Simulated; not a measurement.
## TiSi: single-point calculation

The run: single-point calculation of TiSi (Pnma, 8 atoms in the cell). Method and program: DFT, RPBE, plane waves, PAW, no spin polarisation.

The structure derives from a Materials Project entry. Figures and captions count atoms from 1; the log counts them from 0 in places.

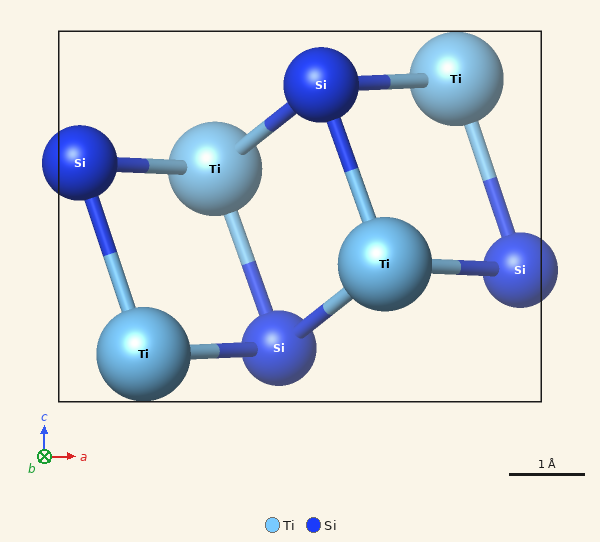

The structure (ball-and-stick view of the cell of the calculation, along the b axis). Near neighbours in the crystal (not all of them lie inside the picture): Ti has 7 Si at 2.56 to 2.75 Å; Si has 2 Si at 2.39 Å and 7 Ti at 2.56 to 2.75 Å.

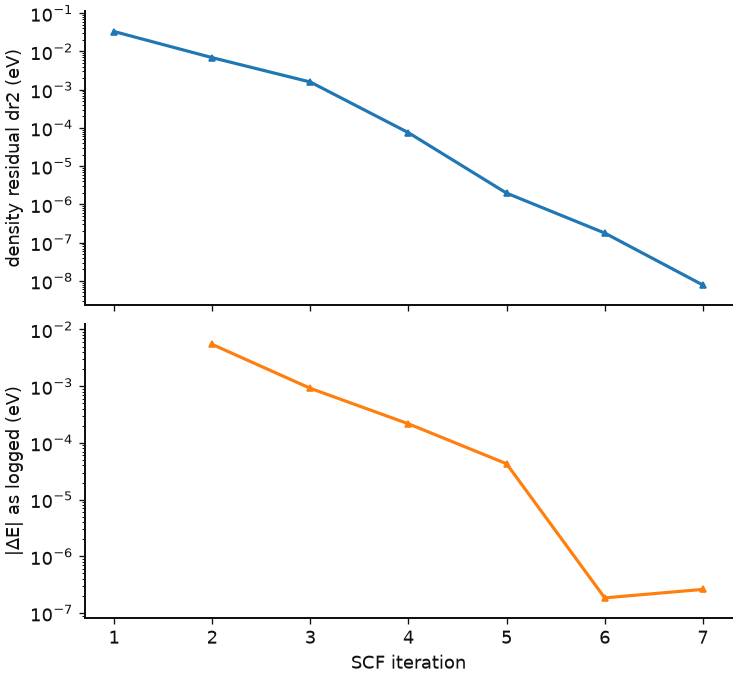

Convergence of the self-consistent field: density residual dr2 and size of the energy change against the SCF iteration. The residual falls at every step.

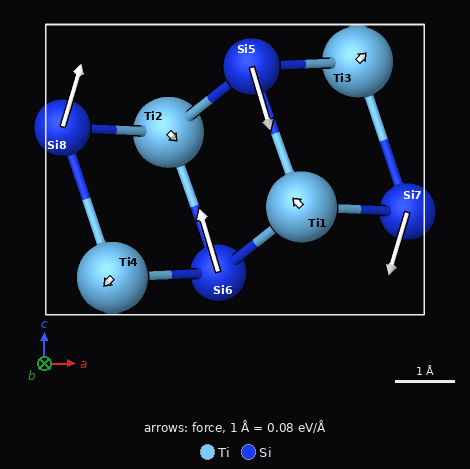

Forces on the atoms as white arrows (ball-and-stick view of the cell of the calculation, along the b axis; atoms are numbered from 1 in the order of the input). The largest act on all 4 Si atoms (0.10 eV/Å). The geometry is not a stationary point of this energy.

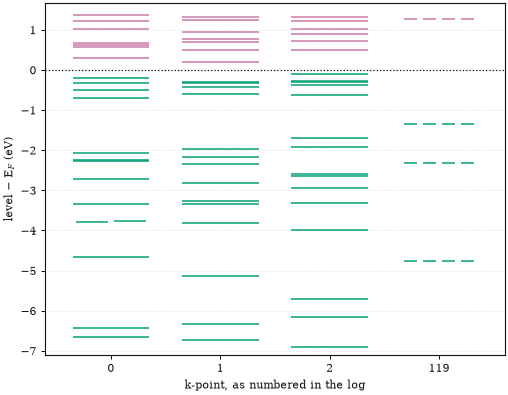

Kohn–Sham levels near the Fermi level (dotted) at the few k-points that the log prints; levels within 0.02 eV of each other stand side by side. The system is metallic on the full mesh.

The input that produced these results follows, with the program's output.

### Input file
```yaml
crystal:
  lattice:
    - [6.5016459057, 0.0, 0.0]
    - [0.0, 3.6354766795, 0.0]
    - [0.0, 0.0, 4.9881885253]
  atoms:
    - { symbol: Ti, position: [0.6759929207, 0.25, 0.3713850085] }
    - { symbol: Ti, position: [0.3240070793, 0.75, 0.6286149915] }
    - { symbol: Ti, position: [0.8240070793, 0.75, 0.8713850085] }
    - { symbol: Ti, position: [0.1759929207, 0.25, 0.1286149915] }
    - { symbol: Si, position: [0.5438874533, 0.25, 0.8553463078] }
    - { symbol: Si, position: [0.4561125467, 0.75, 0.1446536922] }
    - { symbol: Si, position: [0.9561125467, 0.75, 0.3553463078] }
    - { symbol: Si, position: [0.0438874533, 0.25, 0.6446536922] }
kpoints:
  mp_grid: { grid: [6, 10, 8] }
hamiltonian:
  xc: rpbe
scf:
  occupations: { method: tetrahedron }
output:
  forces: true
  eigenvalues: true
  stress: true
```

Launched with:
```bash
dft run input.yaml --threads 1 --pin off --max-ram 3072MiB --backend cpu --events-out ev --progress --plain --runs-dir out
```

### What the program printed
```
Warning: output.forces, output.stress, relax.cell or npt_langevin: where a Kohn–Sham band that disperses or a degenerate level is filled in part under the method tetrahedron, the forces or the stress that this run publishes need not agree with its energy (scf.occupations.method in the input reference, under Limitations); prefer a smearing scheme for the forces or the stress
Engine: dft, x86_64-unknown-linux-gnu
Pseudopotentials: kind: paw
Pseudopotential: Ti, paw, valence charge 12, recommended cutoff 420 eV (normal), Ti.paw
Pseudopotential: Si, paw, valence charge 4, recommended cutoff 420 eV (normal), Si.paw
Functional definition: RPBE
  parameter kappa = 0.804
  parameter beta = 0.06672455060314922
  exchange = rpbe_x(kappa = kappa, mu = beta*pi^2/3)
  correlation = pbe_c(beta = beta)
Crystal: 8 atoms, lattice volume = 117.904 Å³
Basis set: ecut = 420 eV, 2301 PW (Γ), exchange–correlation on 90×50×72 points (8 copies of the dense FFT grid, shifted against one another)
Bands: 40, of which v1, the nominal top of the filled ones, is band 32 counted from 1 (31 counted from 0)
Symmetry: 8 space group operations
Space group: Pnma (ITA 62), of the structure as read, at distance tolerance 4.9e-5 Å
k-points: 120 of 480
Non-local potential: Ti, projectors of the file, l = 0: 3, l = 1: 2, l = 2: 3, l = 3: 1
Non-local potential: Si, projectors of the file, l = 0: 2, l = 1: 2, l = 2: 2
PAW form: soft (Blöchl's): semilocal exchange-correlation on the pseudo side does not see the compensation charge
PAW frozen core: Ti, regenerated for the run's functional, and the local potential with it (the file was generated under x = pbe(κ = 0.804, μ = 0.2195149727645171), c = pbe(β = 0.06672455060314922))
PAW frozen core: Si, regenerated for the run's functional, and the local potential with it (the file was generated under x = pbe(κ = 0.804, μ = 0.2195149727645171), c = pbe(β = 0.06672455060314922))
PAW one-centre angular grid: Ti, 590 points (default); XC on 64 Gauss nodes
PAW one-centre angular grid: Si, 110 points (default); XC on 64 Gauss nodes
Initial density: superposition of atomic densities (neutral atoms: chi_scale 0, normalization atom), corrected by the library's trained network
Initial wavefunctions: pseudopotential atomic-orbital guess
Functional: x = rpbe, c = pbe(β = 0.06672455060314922)
SCF iter   1: F=—  HF=-12577.634266 eV  |F-HF|=—  |Δ(HF+E_count)|=         —  Δρ=5.19e-3  dr2=3.33e-2  ethr=1.77e-3  ⟨swp⟩=6.6  Hψ=20877  notcnv=0
preconditioner: auto → Kerker (q_TF=auto, 2.464 Å⁻¹)  [metal: no gap  n_scr=32 (ndim 8)  ℏωp=19.3 eV  f_vac=0.000]
SCF iter   2: F=—  HF=-12577.628811 eV  |F-HF|=—  |Δ(HF+E_count)|=   5.46e-3  Δρ=2.56e-3  dr2=6.90e-3  ethr=5.20e-5  ⟨swp⟩=2.7  Hψ=7428  notcnv=0  defer=294
SCF iter   3: F=—  HF=-12577.627894 eV  |F-HF|=—  |Δ(HF+E_count)|=   9.17e-4  Δρ=1.05e-3  dr2=1.59e-3  ethr=1.08e-5  ⟨swp⟩=3.2  Hψ=8739  notcnv=0  defer=294
SCF iter   4: F=—  HF=-12577.627678 eV  |F-HF|=—  |Δ(HF+E_count)|=   2.17e-4  Δρ=2.42e-4  dr2=7.51e-5  ethr=2.48e-6  ⟨swp⟩=2.7  Hψ=7306  notcnv=0  defer=294
SCF iter   5: F=—  HF=-12577.627721 eV  |F-HF|=—  |Δ(HF+E_count)|=   4.29e-5  Δρ=4.77e-5  dr2=1.97e-6  ethr=1.17e-7  ⟨swp⟩=2.2  Hψ=7151  notcnv=0  defer=294
SCF iter   6: F=—  HF=-12577.627721 eV  |F-HF|=—  |Δ(HF+E_count)|=   1.85e-7  Δρ=1.28e-5  dr2=1.78e-7  ethr=3.08e-9  ⟨swp⟩=2.2  Hψ=6276  notcnv=0  defer=294
SCF iter   7: F=-12577.627721 eV  HF=-12577.627721 eV  |F-HF|=1.97e-9  |Δ(HF+E_count)|=   2.61e-7  Δρ=2.51e-6  dr2=7.78e-9  ethr=1.56e-10  ⟨swp⟩=6.4  Hψ=16453  notcnv=0
SCF 1 converged in 7 iterations: F = -12577.627721 eV  dr2 = 7.78e-9
  greatest PAW one-centre occupation: 0.999 electrons in one spin orbital (limit 2), on the Ti atom at site 3 (counted from 0), in its partial waves of l = 0
SCF converged after 7 iterations
Stability not checked: this state was not tested for a lower state beside it, because cold or Methfessel-Paxton smearing, or corrected tetrahedra, fill the levels in a way that the test cannot read (fill_not_monotonic; see scf.lower_state_search)
Free energy (F): -12577.627721 eV
Harris-Foulkes:  -12577.627721 eV  (|F-HF|=1.97e-9)
Internal energy: -12577.627658 eV  (E = F + TS)
E sigma→0 (E₀):  -12577.627721 eV
Entropy (-TS):   -0.000063 eV (-0.008 meV/atom)
Fermi energy:    13.138084 eV
--- Per-component energies (eV) ---
  E_band       = -539.024067
  E_kinetic    = 1267.421138
  E_local      = -3698.841274  (includes V_loc(G=0)·N_el)
  E_nonlocal   = 129.351272
  E_hartree    = 1571.017068
  E_xc         = -621.320587
  E_vxc        = -687.459431  (∫ρ·V_xc dr)
  E_paw        = -6270.973645  (= ΣΔE_a)
  E_vpaw       = -691.528050  (= ΣTr[D̂ρ^β])
  E_aug_tail   = 0.000516  (compensation charges beyond the density's cutoff)
  E_ewald      = -4953.977134
  E_core_change = -0.305012  (= ΣΔE_core)
  E_smearing   = -0.000063  (= −TS)
  E_closure    = 0.000000  (closes the sum)
  Σ components = -12577.627721   (vs F -12577.627721, Δ=0.00e0)
--- Forces (eV/Å), atoms counted from 1 ---
  atom   1  Ti    -0.01274826     0.00000000     0.01293347
  atom   2  Ti     0.01274826    -0.00000000    -0.01293347
  atom   3  Ti     0.01274826    -0.00000000     0.01293347
  atom   4  Ti    -0.01274826     0.00000000    -0.01293347
  atom   5  Si     0.02715518    -0.00000000    -0.09112404
  atom   6  Si    -0.02715518     0.00000000     0.09112404
  atom   7  Si    -0.02715518    -0.00000000    -0.09112404
  atom   8  Si     0.02715518     0.00000000     0.09112404
  max |Σ_I F_I| component: 8.78e-18 eV/Å
--- Stress (GPa, compression-positive) ---
        4.692126      -0.000000       0.000000
       -0.000000       5.076241       0.000000
        0.000000       0.000000       4.947150
  P = ⅓ Tr σ = 4.9052 GPa (49.052 kbar)
--- Band table (eV; the first three rows and the last of 120) ---
  k-point 0: bands = ["-43.7730", "-43.7545", "-43.7446", "-43.7361", "-20.0828", "-20.0816", "-20.0454", "-20.0179", "-20.0126", "-19.9873", "-19.9714", "-19.9417", "-19.9133", "-19.9104", "-19.8966", "-19.8677", "1.2089", "2.8227", "6.4832", "6.7107", "8.4675", "9.3607", "9.3669", "9.8056", "10.4220", "10.8605", "10.8999", "11.0612", "12.4334", "12.6430", "12.8025", "12.9420", "13.4397", "13.7022", "13.7696", "13.7980", "14.1478", "14.3477", "14.4980", "15.3358"]
  k-point 1: bands = ["-43.7719", "-43.7538", "-43.7457", "-43.7367", "-20.0916", "-20.0710", "-20.0355", "-20.0232", "-20.0151", "-19.9827", "-19.9691", "-19.9446", "-19.9171", "-19.9127", "-19.8965", "-19.8710", "1.2839", "2.7982", "6.4039", "6.7994", "7.9960", "9.3157", "9.8071", "9.8643", "10.3179", "10.7878", "10.9806", "11.1787", "12.5359", "12.7108", "12.8057", "12.8288", "13.3340", "13.6316", "13.8260", "13.9129", "14.0966", "14.3821", "14.4643", "15.0596"]
  k-point 2: bands = ["-43.7690", "-43.7517", "-43.7490", "-43.7385", "-20.0958", "-20.0554", "-20.0428", "-20.0130", "-20.0069", "-19.9812", "-19.9625", "-19.9530", "-19.9272", "-19.9193", "-19.8961", "-19.8792", "1.4981", "2.7026", "6.2450", "6.9829", "7.4283", "9.1464", "9.8278", "10.2078", "10.5068", "10.5353", "11.2091", "11.4535", "12.5250", "12.7584", "12.8272", "12.8756", "13.0460", "13.6343", "13.8517", "14.0316", "14.1654", "14.3588", "14.4698", "14.8605"]
  k-point 119: bands = ["-43.7495", "-43.7495", "-43.7495", "-43.7495", "-20.0833", "-20.0833", "-20.0833", "-20.0833", "-19.9828", "-19.9828", "-19.9828", "-19.9828", "-19.9032", "-19.9032", "-19.9032", "-19.9032", "4.5520", "4.5520", "4.5520", "4.5520", "8.3857", "8.3857", "8.3857", "8.3857", "10.8126", "10.8126", "10.8126", "10.8126", "11.7984", "11.7984", "11.7984", "11.7984", "14.4002", "14.4002", "14.4002", "14.4002", "14.9055", "14.9055", "14.9055", "14.9055"]
```

### Summary

| quantity | value |
| --- | --- |
| outcome | converged |
| space group (tolerance 0.01 Å) | Pnma (62) |
| electrons treated | 64 |
| free energy | −12577.6277 eV |
| Fermi energy | 13.138 eV |
| gap on the k-point mesh | none (metallic) |
| pressure | 4.91 GPa |
| largest force (length of the vector) | 0.095 eV/Å |
| hardware | 1 thread of Intel Xeon (Sapphire Rapids), 32 GiB of memory available, shared host |
| wall time | 26 s |
| peak memory | 0.7 GiB |

Settings chosen away from the usual ones: hamiltonian.xc set to rpbe (from r2scan); scf.occupations.width removed; scf.occupations.method set to tetrahedron (from gaussian); basis.ecutwfc removed. Warnings of the run: forces and stress from tetrahedron occupations may miss the slope of the energy.
